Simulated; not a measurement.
# Bands of VOF₂ along high-symmetry lines by spin

VOF₂ (space group Imm2, No. 44), with a = 3.017 Å, b = 9.363 Å and c = 3.709 Å. An r²SCAN+U calculation by the program (a plane-wave cutoff of 500 eV and 8 × 8 × 10 k-points). The cell of 4 atoms carries a moment of 1.00 μB. Zero is the Fermi level, the same for both spins.

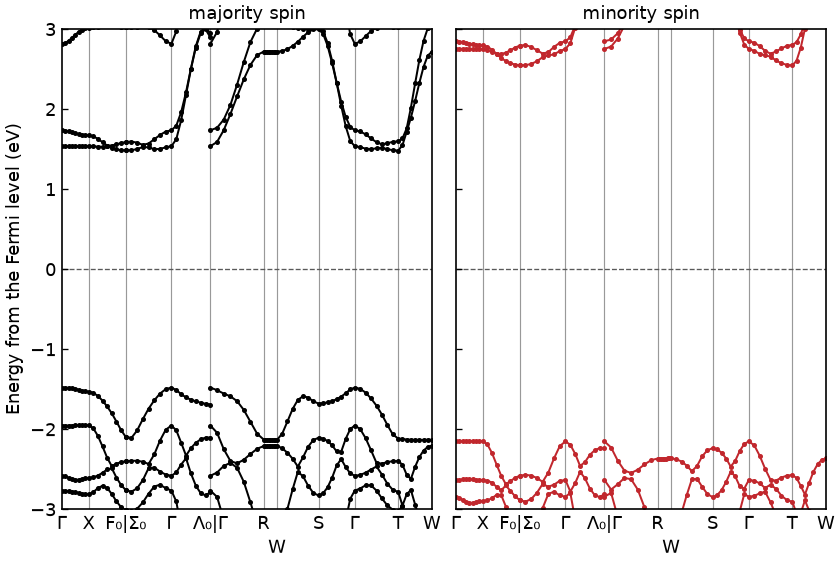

The majority spin has a gap of 2.96 eV at the Fermi level on these lines, from −1.48 to 1.48 eV. The minority spin has a gap of 4.70 eV at the Fermi level on these lines, from −2.15 to 2.54 eV. The bands are those of this one magnetic state; whether another order of the moments lies lower isn't tested here. The run says nothing on whether this crystal structure is the stable one.

What the underlying runs cost (r2SCAN+U, spin-polarised, VOF2, 4 atoms, k-mesh 8×8×10, cutoff 500 eV), all on 2 threads of Arm Neoverse V1, shared host:

| run | dense mesh | wall time |
| --- | --- | --- |
| SCF | – | 2.3 min |
| SCF, dense-mesh levels and bands, from a saved state | 12×12×12 | 3.1 min |
